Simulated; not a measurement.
# Vibrational spectrum of crystalline HgS

Metacinnabar (HgS) in the cubic space group F4̄3m, a = 5.822 Å. Frequencies computed with LDA by density-functional perturbation theory on 4 × 4 × 4 wavevectors (a plane-wave cutoff of 816 eV and 12 × 12 × 12 k-points).

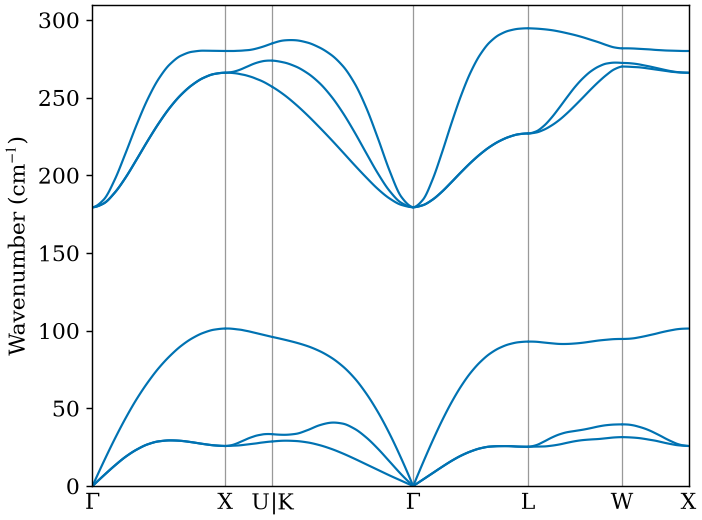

The primitive cell holds two atoms, which makes six branches: three acoustic ones and three optical ones. The highest frequency on these lines is 295 cm⁻¹, at L. A gap from 101 to 180 cm⁻¹ parts the acoustic from the optical branches on these lines. Along Γ–X, for example, the two lowest branches coincide: they are the transverse acoustic pair, which reaches 25.8 cm⁻¹ at X.

Cost of the run (DFPT phonons, LDA, HgS, 2 atoms, k-mesh 12×12×12, cutoff 816.3 eV, q-mesh 4×4×4): 7.9 min of wall time on 4 threads of Arm Neoverse V2, shared host.
